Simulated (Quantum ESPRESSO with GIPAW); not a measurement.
# CaAl₂Si₂H₂O₉·H₂O: what parts the ¹⁷O shieldings of O(1) and O(4)

Lawsonite (CaAl₂Si₂H₂O₉·H₂O) in the orthorhombic space group Cmcm. GIPAW with PBEsol, as programmed for Quantum ESPRESSO, gave the shielding tensors, after the atoms had been relaxed with PBEsol-D3(BJ) in the given cell. The method adds up four parts: the currents of the core electrons, of the valence electrons as smooth waves, and two corrections for what these waves miss close to the nucleus, one diamagnetic and one paramagnetic.

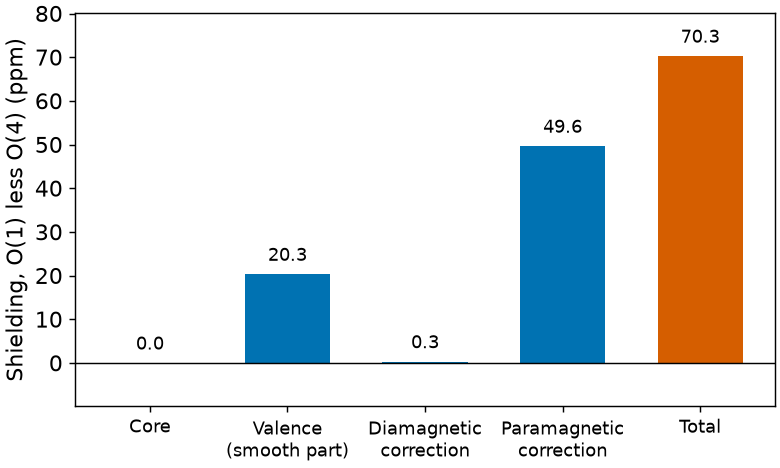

| site | neighbours | core | valence | diamagnetic corr. | paramagnetic corr. | shielding (ppm) |
| --- | --- | --- | --- | --- | --- | --- |
| O(4) | one Si, one Al and one Ca at 1.63 to 2.40 Å | 270.5 | 36.5 | 18.0 | −188.6 | 136.4 |
| O(5) | the bridge Si–O–Si (angle 137°) | 270.5 | 41.9 | 18.3 | −176.5 | 154.3 |
| O(3) | one Si, two Al and one Ca at 1.65 to 2.98 Å | 270.5 | 45.8 | 18.2 | −166.8 | 167.7 |
| O(2) | the oxygen of a hydroxyl group | 270.5 | 50.1 | 18.4 | −155.4 | 183.6 |
| O(1) | the oxygen of a water molecule | 270.5 | 56.8 | 18.3 | −138.9 | 206.7 |

O(1) is shielded by 70.3 ppm more than O(4). Most of this, 49.6 ppm, comes from the paramagnetic correction. The core, though it shields strongly, is taken from the free atom and drops out of the difference. The paramagnetic part depends on how easily the field mixes filled with empty states around the atom, which is where neighbours and bonds tell.

Values given without a source come from calculations.

Wall times in the study that this comes from, which may hold more runs than are used here (PBEsol, CaAl2Si2H4O10, 38 atoms, k-mesh 3×3×1, cutoff 55 Ry), all on 4 MPI ranks of Arm Neoverse V1, shared host:

| program | run | wall time |
| --- | --- | --- |
| Quantum ESPRESSO's pw.x | SCF | 5 min |
| Quantum ESPRESSO's gipaw.x | NMR shieldings | 45 min |

Each time is that of one step. Some steps read the files of earlier runs, which need not all be listed here.

[This study's Quantum ESPRESSO runs used a patched development version (8.0dev).]
